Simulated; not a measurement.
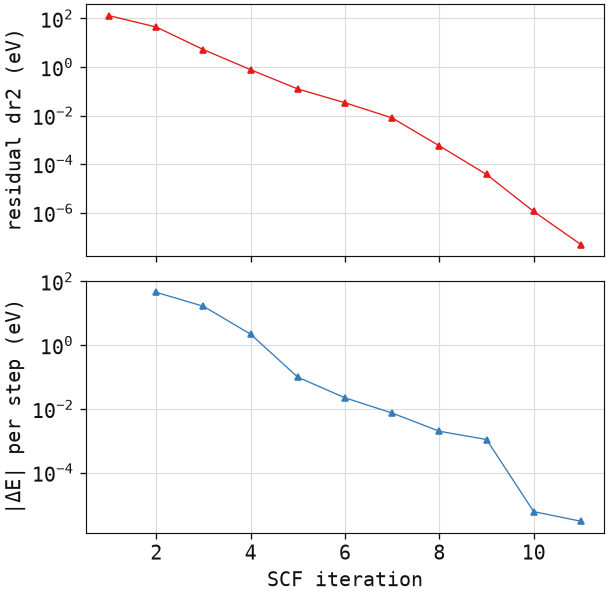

The plot shows the SCF iterations of a calculation: density residual dr2, step-to-step change of the Harris–Foulkes energy. The starting density is a sum of atomic densities corrected by a trained network.

Ge (6 atoms in the cell, total charge +10), run with an electronic-structure code.

```
crystal:
  lattice:
    - [6.8213050381, 0.0, 0.0]
    - [0.0, 6.8213050381, 0.0]
    - [0.0, 0.0, 2.7067863407]
  atoms:
    - { symbol: Ge, position: [0.5, 0.5, 0.0] }
    - { symbol: Ge, position: [0.0, 0.0, 0.0] }
    - { symbol: Ge, position: [0.86611198, 0.63388802, 0.0] }
    - { symbol: Ge, position: [0.13388802, 0.36611198, 0.0] }
    - { symbol: Ge, position: [0.63388802, 0.13388802, 0.0] }
    - { symbol: Ge, position: [0.36611198, 0.86611198, 0.0] }
basis:
  ecutwfc: 420
kpoints:
  mp_grid: { grid: [6, 6, 14] }
hamiltonian:
  xc: pbe
scf:
  occupations: { method: gaussian, width: 0.1 }
  max_iter: 100
output:
  forces: true
  eigenvalues: true
  stress: true
total_charge: 10
```

Launched with:
```bash
dft run input.yaml --threads 1 --pin off --max-ram 2048MiB --backend cpu --events-out ev --progress --plain --runs-dir out
```

Did the calculation converge?

Answer. The run converged; it took 11 iterations. The residual falls at every step.

What is the residual at the start and at the end?

Answer. It starts near 100 and ends near 5 × 10⁻⁸ eV.

Is anything amiss with this input?

Answer. The input holds a fault (a charge that the system can't hold). The SCF closed all the same, which doesn't make the results meaningful for the real system.

The run behind this (6 atoms in its input) took 42 s on one thread of Arm Neoverse V1, with a peak memory of 0.55 GiB. The host was shared with other jobs. The program was a development build.
